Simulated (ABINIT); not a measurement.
## TlBr (Pm-3m): G0W0 with ABINIT, start to end

Aim: the G0W0 gap of TlBr (Pm-3m) on PBE, step by step.

Calculated with ABINIT 10.8.3; PBE and many-body steps on it, plane waves.

## 1. Starting point

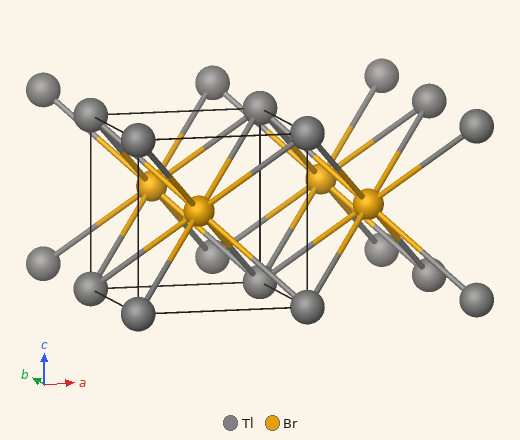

Start, viewed slightly off an axis; thallium grey, bromine orange. 2×2×1 cells are drawn. Some periodic images of atoms are drawn too.

The cell and positions come from the Crystallography Open Database and are kept as given unless a step says otherwise. Spin-orbit coupling is left out unless a step names it.

## 2. Ground state

This step: ABINIT 10.8.3; DFT, PBE, plane waves, norm-conserving pseudopotentials.

The ground-state density comes first.

Contents of run.abi:

```
acell 3*1.0 Angstrom
rprim 
  3.980000000000 0.000000000000 0.000000000000
  0.000000000000 3.980000000000 0.000000000000
  0.000000000000 0.000000000000 3.980000000000
ntypat 2
znucl 81 35
natom 2
typat 1 2
xred 
  0.000000000000 0.000000000000 0.000000000000
  0.500000000000 0.500000000000 0.500000000000
pp_dirpath "pseudos"
pseudos "Tl.upf, Br.upf"
ecut 27
ngkpt 6 6 6
nshiftk 1
shiftk 0 0 0
kptopt 1
chksymbreak 0
nband 15
occopt 1
tolvrs 1e-10
nstep 60
prtwf 0
optforces 0
optstress 0
indata_prefix "in"
outdata_prefix "out"
tmpdata_prefix "tmp"
```

Run with:

```console
OMP_NUM_THREADS=1 mpirun -n 8 abinit run.abi > log
```

Numbers of over 12 decimals in the logs are rounded to 6 here.

Log:

```text
.Version 10.8.3 of ABINIT. v10.8.2 released Aug 2026.

 Symmetries : space group Pm -3 m (#221); Bravais cP (primitive cubic)
================================================================================
 Values of the parameters that define the memory need of the present run
     intxc =       0    ionmov =       0      iscf =       7    lmnmax =       6
     lnmax =       6     mgfft =      36  mpssoang =       3    mqgrid =    3001
     natom =       2  nloc_mem =       1    nspden =       1   nspinor =       1
    nsppol =       1      nsym =      48    n1xccc =    2501    ntypat =       2
    occopt =       1   xclevel =       2
-    mband =          15        mffmem =           1         mkmem =           3
       mpw =        2884          nfft =       46656          nkpt =          20
================================================================================
  Rough estimation (10% accuracy) of disk space for files :
================================================================================

--------------------------------------------------------------------------------
------------- Echo of variables that govern the present computation ------------
--------------------------------------------------------------------------------
 -outvars: echo values of preprocessed input variables --------
            acell      1.8897261259E+00  1.8897261259E+00  1.8897261259E+00 Bohr

      chksymbreak           0
             ecut      2.70000000E+01 Hartree
-          fftalg         312

              ixc     -101130
              kpt      0.00000000E+00  0.00000000E+00  0.00000000E+00
                       1.66666667E-01  0.00000000E+00  0.00000000E+00
                       3.33333333E-01  0.00000000E+00  0.00000000E+00
                       5.00000000E-01  0.00000000E+00  0.00000000E+00
                       1.66666667E-01  1.66666667E-01  0.00000000E+00
                       3.33333333E-01  1.66666667E-01  0.00000000E+00
                       5.00000000E-01  1.66666667E-01  0.00000000E+00
                       3.33333333E-01  3.33333333E-01  0.00000000E+00
                       5.00000000E-01  3.33333333E-01  0.00000000E+00
   [... 9 further rows ...]
                       5.00000000E-01  5.00000000E-01  3.33333333E-01
                       5.00000000E-01  5.00000000E-01  5.00000000E-01
         kptrlatt        6    0    0      0    6    0      0    0    6
          kptrlen      4.51266599E+01
P           mkmem           3
            natom           2
            nband          15
            ngfft          36      36      36
             nkpt          20
            nstep          60
             nsym          48
           ntypat           2
              occ      2.000000  2.000000  2.000000  2.000000  2.000000  2.000000
                       2.000000  2.000000  2.000000  2.000000  0.000000  0.000000
[...]
optforces           0
        optstress           0
            prtwf           0
            rprim      3.9800000000E+00  0.0000000000E+00  0.0000000000E+00
[...]
spgroup         221

           tolvrs      1.00000000E-10

             xred      0.0000000000E+00  0.0000000000E+00  0.0000000000E+00
[...]
znucl       81.00000   35.00000

================================================================================

 chkinp: Checking input parameters for consistency.

================================================================================
== DATASET  1 ==================================================================
-   mpi_nproc: 8, omp_nthreads: 1 (-1 if OMP is not activated)

--- !DatasetInfo
iteration_state: {dtset: 1, }
dimensions: {natom: 2, nkpt: 20, mband: 15, nsppol: 1, nspinor: 1, nspden: 1, mpw: 2884, }
cutoff_energies: {ecut:  27.0, pawecutdg:  -1.0, }
electrons: {nelect:   2.00000000E+01, charge:   0.00000000E+00, occopt:   1.00000000E+00, tsmear:   1.00000000E-02, }

 Real(R)+Recip(G) space primitive vectors, cartesian coordinates (Bohr,Bohr^-1):
 R(1)=  7.5211100  0.0000000  0.0000000  G(1)=  0.1329591  0.0000000  0.0000000
 R(2)=  0.0000000  7.5211100  0.0000000  G(2)=  0.0000000  0.1329591  0.0000000
 R(3)=  0.0000000  0.0000000  7.5211100  G(3)=  0.0000000  0.0000000  0.1329591
 Unit cell volume ucvol=  4.2544735E+02 bohr^3
 Angles (23,13,12)=  9.00000000E+01  9.00000000E+01  9.00000000E+01 degrees

 getcut: wavevector=  0.0000  0.0000  0.0000  ngfft=  36  36  36
         ecut(hartree)=     27.000   => boxcut(ratio)=   2.04632

--- Pseudopotential description ------------------------------------------------
- Tl Generated using ONCVPSP code by D. R. Hamann
- 81.00000  13.00000  171031                  znucl, zion, pspdat
12 -101130 2 -1 2032                          pspcod,pspxc,lmax,lloc,mmax
     nproj     2     2     2
  pspatm : epsatm=   37.39256818
         --- l  ekb(1:nproj) -->
[...]
pspatm: atomic psp has been read  and splines computed

- Br Generated using ONCVPSP code by D. R. Hamann
- 35.00000   7.00000  171031                  znucl, zion, pspdat
12 -101130 2 -1 1098                          pspcod,pspxc,lmax,lloc,mmax
     nproj     2     2     2
  pspatm : epsatm=   11.64859065
         --- l  ekb(1:nproj) -->
[...]
2    2.589748    0.385882
 pspatm: atomic psp has been read  and splines computed

   9.80823177E+02                                ecore*ucvol(ha*bohr**3)
--------------------------------------------------------------------------------

_setup2: Arith. and geom. avg. npw (full set) are    2849.171    2849.147

================================================================================

--- !BeginCycle
iteration_state: {dtset: 1, }
solver: {iscf: 7, nstep: 60, nline: 4, wfoptalg: 0, }
tolerances: {tolvrs: 1.00E-10, }

     iter   Etot(hartree)      deltaE(h)  residm     vres2
 ETOT  1  -76.456640798000    -7.646E+01 2.805E-01 7.378E+01
 ETOT  2  -76.598366884631    -1.417E-01 1.146E-02 8.675E+00
 ETOT  3  -76.601311766428    -2.945E-03 2.640E-03 2.864E-01
 ETOT  4  -76.601339898130    -2.813E-05 2.942E-03 2.818E-02
 ETOT  5  -76.601342932214    -3.034E-06 1.358E-03 1.153E-03
 ETOT  6  -76.601343338627    -4.064E-07 9.172E-04 7.535E-05
 ETOT  7  -76.601343353384    -1.476E-08 3.044E-04 6.304E-07
 ETOT  8  -76.601343353505    -1.211E-10 1.802E-04 2.865E-08
 ETOT  9  -76.601343353512    -6.295E-12 9.816E-05 3.040E-10
 ETOT 10  -76.601343353511     6.395E-13 7.309E-05 1.803E-12

 At SCF step   10       vres2   =  1.80E-12 < tolvrs=  1.00E-10 =>converged.

--- !ResultsGS
iteration_state: {dtset: 1, }
comment   : Summary of ground state results
lattice_vectors:
- [  7.5211100,   0.0000000,   0.0000000, ]
- [  0.0000000,   7.5211100,   0.0000000, ]
- [  0.0000000,   0.0000000,   7.5211100, ]
lattice_lengths: [   7.52111,    7.52111,    7.52111, ]
lattice_angles: [ 90.000,  90.000,  90.000, ] # degrees, (23, 13, 12)
lattice_volume:   4.2544735E+02
convergence: {deltae:  6.395E-13, res2:  1.803E-12, residm:  7.309E-05, diffor:  0.000E+00, }
etotal    :  -7.66013434E+01
entropy   :   0.00000000E+00
fermie    :   8.04876558E-02
cartesian_stress_tensor: null
pressure_GPa: null
xred      :
- [  0.0000E+00,   0.0000E+00,   0.0000E+00, Tl]
- [  5.0000E-01,   5.0000E-01,   5.0000E-01, Br]
cartesian_forces: null
force_length_stats: {min: null, max: null, mean: null, }

 Integrated electronic density in atomic spheres:
 ------------------------------------------------
 Atom  Sphere_radius  Integrated_density
    1        2.00000          9.44860203
    2        2.00000          4.24963989
================================================================================

 ----iterations are completed or convergence reached----

 Mean square residual over all n,k,spin=   45.575E-08; max=  73.094E-06
 reduced coordinates (array xred) for    2 atoms
       0.000000000000      0.000000000000      0.000000000000
       0.500000000000      0.500000000000      0.500000000000
 rms dE/dt=  0.0000E+00; max dE/dt=  0.0000E+00; dE/dt below (all hartree)
    1       0.000000000000      0.000000000000      0.000000000000
    2       0.000000000000      0.000000000000      0.000000000000

 cartesian coordinates (angstrom) at end:
    1      0.000000     0.000000     0.000000
    2      1.990000     1.990000     1.990000
 length scales=  1.889726125908  1.889726125908  1.889726125908 bohr
              =  1.000000000000  1.000000000000  1.000000000000 angstroms
 prteigrs : about to open file out_EIG
 Fermi (or HOMO) energy (hartree) =   0.08049   Average Vxc (hartree)=  -0.33853
 Eigenvalues (hartree) for nkpt=  20  k points:
 kpt#   1, nband= 15, wtk=  0.00463, kpt=  0.0000  0.0000  0.0000 (reduced coord)
  -0.42420   -0.29061   -0.29061   -0.28411   -0.28411   -0.28411   -0.09038    0.03280
   0.03280    0.03280    0.33848    0.33848    0.34607    0.34607    0.34607
 prteigrs : prtvol=0 or 1, do not print more k-points.

--- !EnergyTerms
iteration_state     : {dtset: 1, }
comment             : Components of total free energy in Hartree
kinetic             :  3.58163120557546E+01
hartree             :  1.40299657605993E+01
xc                  : -2.43624494170997E+01
Ewald energy        : -5.08224982078209E+01
psp_core            :  2.30539263464795E+00
local_psp           : -4.51301396610091E+01
non_local_psp       : -8.43792651858320E+00
total_energy        : -7.66013433535110E+01
total_energy_eV     : -2.08442874095340E+03
band_energy         : -3.69832734949594E+00

== END DATASET(S) ==============================================================
================================================================================

 -outvars: echo values of variables after computation  --------
           etotal     -7.6601343354E+01
            nband          15
             nkpt          20
          spgroup         221
 [... the other variables as echoed above ...]

 Calculation completed.
```

It took 5.3 s on 8 MPI ranks of Arm Neoverse V2, shared host; peak memory 0.52 GiB; 41 s of CPU time.

Numbers from this step:

```yaml
total_energy: -2084.4287 eV
gap: 1.863 eV
k_of_the_valence_top: 0.5, 0, 0
k_of_the_conduction_bottom: 0.5, 0, 0
least_direct_gap: 1.863 eV
```

The gap is direct, at (0.500, 0.000, 0.000).

## 3. Bands along the symmetry lines

The cheap functional maps the bands first; the places of the edges decide which points the dearer methods must see.

Contents of run.abi:

```
acell 3*1.0 Angstrom
rprim 
  3.980000000000 0.000000000000 0.000000000000
  0.000000000000 3.980000000000 0.000000000000
  0.000000000000 0.000000000000 3.980000000000
ntypat 2
znucl 81 35
natom 2
typat 1 2
xred 
  0.000000000000 0.000000000000 0.000000000000
  0.500000000000 0.500000000000 0.500000000000
pp_dirpath "pseudos"
pseudos "Tl.upf, Br.upf"
ecut 27
iscf -2
irdden 1
kptopt 0
nkpt 50
kpt 
  0.00000000 0.00000000 0.00000000
  0.00000000 0.06250000 0.00000000
  0.00000000 0.12500000 0.00000000
  0.00000000 0.18750000 0.00000000
  0.00000000 0.25000000 0.00000000
  0.00000000 0.31250000 0.00000000
  0.00000000 0.37500000 0.00000000
  0.00000000 0.43750000 0.00000000
  0.00000000 0.50000000 0.00000000
  0.06250000 0.50000000 0.00000000
  0.12500000 0.50000000 0.00000000
  0.18750000 0.50000000 0.00000000
  0.25000000 0.50000000 0.00000000
  0.31250000 0.50000000 0.00000000
  0.37500000 0.50000000 0.00000000
  0.43750000 0.50000000 0.00000000
  0.50000000 0.50000000 0.00000000
  0.43750000 0.43750000 0.00000000
  0.37500000 0.37500000 0.00000000
  0.31250000 0.31250000 0.00000000
  0.25000000 0.25000000 0.00000000
  0.18750000 0.18750000 0.00000000
  0.12500000 0.12500000 0.00000000
  0.06250000 0.06250000 0.00000000
  0.00000000 0.00000000 0.00000000
  0.06250000 0.06250000 0.06250000
  0.12500000 0.12500000 0.12500000
  0.18750000 0.18750000 0.18750000
  0.25000000 0.25000000 0.25000000
  0.31250000 0.31250000 0.31250000
  0.37500000 0.37500000 0.37500000
  0.43750000 0.43750000 0.43750000
  0.50000000 0.50000000 0.50000000
  0.43750000 0.50000000 0.43750000
  0.37500000 0.50000000 0.37500000
  0.31250000 0.50000000 0.31250000
  0.25000000 0.50000000 0.25000000
  0.18750000 0.50000000 0.18750000
  0.12500000 0.50000000 0.12500000
  0.06250000 0.50000000 0.06250000
  0.00000000 0.50000000 0.00000000
  0.50000000 0.50000000 0.50000000
  0.50000000 0.50000000 0.43750000
  0.50000000 0.50000000 0.37500000
  0.50000000 0.50000000 0.31250000
  0.50000000 0.50000000 0.25000000
  0.50000000 0.50000000 0.18750000
  0.50000000 0.50000000 0.12500000
  0.50000000 0.50000000 0.06250000
  0.50000000 0.50000000 0.00000000
istwfk *1
nband 17
nbdbuf 2
tolwfr 1e-08
nstep 40
prtwf 0
prtvol 0
indata_prefix "in"
outdata_prefix "out"
tmpdata_prefix "tmp"
```

Log:

```text
.Version 10.8.3 of ABINIT. v10.8.2 released Aug 2026.

 Symmetries : space group Pm -3 m (#221); Bravais cP (primitive cubic)
[... echo of the input left out ...]
== DATASET  1 ==================================================================
-   mpi_nproc: 8, omp_nthreads: 1 (-1 if OMP is not activated)

--- !DatasetInfo
iteration_state: {dtset: 1, }
dimensions: {natom: 2, nkpt: 50, mband: 17, nsppol: 1, nspinor: 1, nspden: 1, mpw: 2897, }
cutoff_energies: {ecut:  27.0, pawecutdg:  -1.0, }
electrons: {nelect:   2.00000000E+01, charge:   0.00000000E+00, occopt:   1.00000000E+00, tsmear:   1.00000000E-02, }

 Real(R)+Recip(G) space primitive vectors, cartesian coordinates (Bohr,Bohr^-1):
 R(1)=  7.5211100  0.0000000  0.0000000  G(1)=  0.1329591  0.0000000  0.0000000
 R(2)=  0.0000000  7.5211100  0.0000000  G(2)=  0.0000000  0.1329591  0.0000000
 R(3)=  0.0000000  0.0000000  7.5211100  G(3)=  0.0000000  0.0000000  0.1329591
 Unit cell volume ucvol=  4.2544735E+02 bohr^3
 Angles (23,13,12)=  9.00000000E+01  9.00000000E+01  9.00000000E+01 degrees

 getcut: wavevector=  0.0000  0.0000  0.0000  ngfft=  36  36  36
         ecut(hartree)=     27.000   => boxcut(ratio)=   2.04632

--- Pseudopotential description ------------------------------------------------
- Tl Generated using ONCVPSP code by D. R. Hamann
- 81.00000  13.00000  171031                  znucl, zion, pspdat
12 -101130 2 -1 2032                          pspcod,pspxc,lmax,lloc,mmax
     nproj     2     2     2
  pspatm : epsatm=   37.39256818
         --- l  ekb(1:nproj) -->
             0    6.295440    0.907352
             1    4.391343    0.897014
             2   -2.699491   -0.589612
 pspatm: atomic psp has been read  and splines computed

- Br Generated using ONCVPSP code by D. R. Hamann
- 35.00000   7.00000  171031                  znucl, zion, pspdat
12 -101130 2 -1 1098                          pspcod,pspxc,lmax,lloc,mmax
     nproj     2     2     2
  pspatm : epsatm=   11.64859065
         --- l  ekb(1:nproj) -->
[...]
pspatm: atomic psp has been read  and splines computed

--------------------------------------------------------------------------------

================================================================================
 prteigrs : about to open file out_EIG
 Non-SCF case, kpt    1 (  0.00000  0.00000  0.00000), residuals and eigenvalues=
  9.14E-09  3.42E-09  5.90E-09  3.36E-09  2.97E-09  4.30E-09  8.05E-09  2.50E-09
  3.54E-09  9.97E-09  5.56E-09  7.96E-09  7.90E-09  6.10E-09  6.12E-09  1.12E-05
  1.97E-05
 -4.2420E-01 -2.9061E-01 -2.9061E-01 -2.8411E-01 -2.8411E-01 -2.8411E-01
 -9.0381E-02  3.2800E-02  3.2800E-02  3.2800E-02  3.3848E-01  3.3848E-01
  3.4607E-01  3.4607E-01  3.4607E-01  4.9017E-01  5.7558E-01
 Non-SCF case, kpt    2 (  0.00000  0.06250  0.00000), residuals and eigenvalues=
[...]
Non-SCF case, kpt    3 (  0.00000  0.12500  0.00000), residuals and eigenvalues=
[...]
1.91E-04
[...]
3.3807E-01  3.4212E-01  3.7835E-01  5.2263E-01  5.6828E-01
[...]
Non-SCF case, kpt   49 (  0.50000  0.50000  0.06250), residuals and eigenvalues=
[...]
3.3502E-01  3.6878E-01  4.7167E-01  4.7167E-01  4.7996E-01
 Non-SCF case, kpt   50 (  0.50000  0.50000  0.00000), residuals and eigenvalues=
[...]
-4.1135E-01 -2.8794E-01 -2.8570E-01 -2.8570E-01 -2.8426E-01 -2.8223E-01
 -5.7283E-02 -2.6986E-02 -2.6986E-02  5.4264E-02  2.5967E-01  2.5967E-01
  3.5189E-01  3.6351E-01  4.6056E-01  4.6717E-01  4.6717E-01

--- !ResultsGS
iteration_state: {dtset: 1, }
comment   : Summary of ground state results
lattice_vectors:
- [  7.5211100,   0.0000000,   0.0000000, ]
- [  0.0000000,   7.5211100,   0.0000000, ]
- [  0.0000000,   0.0000000,   7.5211100, ]
lattice_lengths: [   7.52111,    7.52111,    7.52111, ]
lattice_angles: [ 90.000,  90.000,  90.000, ] # degrees, (23, 13, 12)
lattice_volume:   4.2544735E+02
convergence: {deltae:  0.000E+00, res2:  0.000E+00, residm:  9.984E-09, diffor:  0.000E+00, }
etotal    :  -7.66013434E+01
entropy   :   0.00000000E+00
fermie    :   8.04876558E-02
cartesian_stress_tensor: null
pressure_GPa: null
xred      :
- [  0.0000E+00,   0.0000E+00,   0.0000E+00, Tl]
- [  5.0000E-01,   5.0000E-01,   5.0000E-01, Br]
cartesian_forces: null
force_length_stats: {min: null, max: null, mean: null, }

 Integrated electronic density in atomic spheres:
 ------------------------------------------------
 Atom  Sphere_radius  Integrated_density
[...]
================================================================================

 ----iterations are completed or convergence reached----

 Mean square residual over all n,k,spin=   54.704E-10; max=  99.840E-10
 reduced coordinates (array xred) for    2 atoms
       0.000000000000      0.000000000000      0.000000000000
       0.500000000000      0.500000000000      0.500000000000

 cartesian coordinates (angstrom) at end:
    1      0.000000     0.000000     0.000000
    2      1.990000     1.990000     1.990000
 length scales=  1.889726125908  1.889726125908  1.889726125908 bohr
              =  1.000000000000  1.000000000000  1.000000000000 angstroms
 prteigrs : about to open file out_EIG
 Eigenvalues (hartree) for nkpt=  50  k points:
 kpt#   1, nband= 17, wtk=  1.00000, kpt=  0.0000  0.0000  0.0000 (reduced coord)
[...]
kpt#   2, nband= 17, wtk=  1.00000, kpt=  0.0000  0.0625  0.0000 (reduced coord)
[...]
kpt#   3, nband= 17, wtk=  1.00000, kpt=  0.0000  0.1250  0.0000 (reduced coord)
[...]
kpt#  49, nband= 17, wtk=  1.00000, kpt=  0.5000  0.5000  0.0625 (reduced coord)
[...]
0.47996
 kpt#  50, nband= 17, wtk=  1.00000, kpt=  0.5000  0.5000  0.0000 (reduced coord)
  -0.41135   -0.28794   -0.28570   -0.28570   -0.28426   -0.28223   -0.05728   -0.02699
  -0.02699    0.05426    0.25967    0.25967    0.35189    0.36351    0.46056    0.46717
   0.46717

== END DATASET(S) ==============================================================
================================================================================

 -outvars: echo values of variables after computation  --------
            nband          17
             nkpt          50
          spgroup         221
 [... the other variables as echoed above ...]

 Calculation completed.
```

Elapsed: 5.7 s, on 8 MPI ranks; peak memory 0.49 GiB.

This step gave:

```
gap                        : 1.863 eV
k of the valence top       : 0, 0.5, 0
k of the conduction bottom : 0, 0.5, 0
least direct gap           : 1.863 eV
```

The gap is 1.863 eV, as in the run before at this level.

The electronic bands at the labelled points (eV, zero at the top of the highest filled band):

```csv
point,band 7,band 8,band 9,band 10,band 11,band 12,band 13,band 14
Γ,-4.65,-1.30,-1.30,-1.30,7.02,7.02,7.23,7.23
X,-5.53,-0.80,-0.80,0.00,1.86,5.77,5.77,8.04
M,-3.75,-2.92,-2.92,-0.71,4.88,4.88,7.39,7.70
Γ,-4.65,-1.30,-1.30,-1.30,7.02,7.02,7.23,7.23
R,-2.76,-1.92,-1.92,-1.92,2.15,2.15,2.15,12.81
X,-5.53,-0.80,-0.80,0.00,1.86,5.77,5.77,8.04
jump to R,-2.76,-1.92,-1.92,-1.92,2.15,2.15,2.15,12.81
M,-3.75,-2.92,-2.92,-0.71,4.88,4.88,7.39,7.70
```

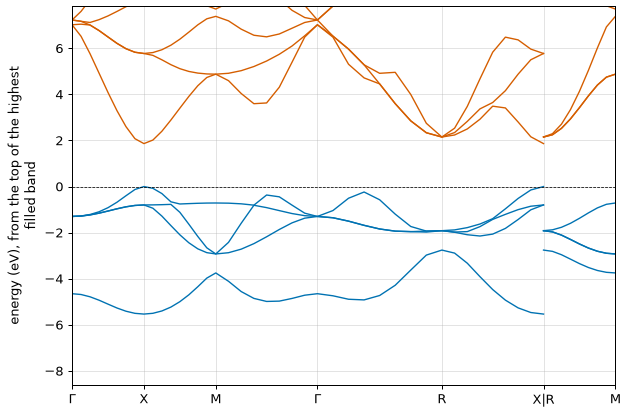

Electronic bands along the path; lines of filled and empty bands in two colours.

(Continued in part 2 of 2.)

[Paths, hosts, dates, memory and timing lines, banners, echoed tables and standing remarks are left out of the program output.]

[Logs are printed without paths, hosts, clocks, repeated set-up lines and the standing remarks that a program may print on its own settings, such as how far it seeks lower states.]

[Runs of the session that timed out or met a known fault of the program may be left out.]

[Hosts, paths, dates, database ids (printed as entryN), source tags and the programs' standing remarks are cut or masked in the printed files.]

[G0W0 gaps are taken among the corrected bands and points alone; a level outside them can change the order at an edge.]

[Where the unnamed code stands beside ABINIT at settings called matched, ABINIT's density can come from a denser mesh and the files from another edition; pairs whose starting gaps differed by over 0.03 eV were left out, so agreement reads better than it is.]
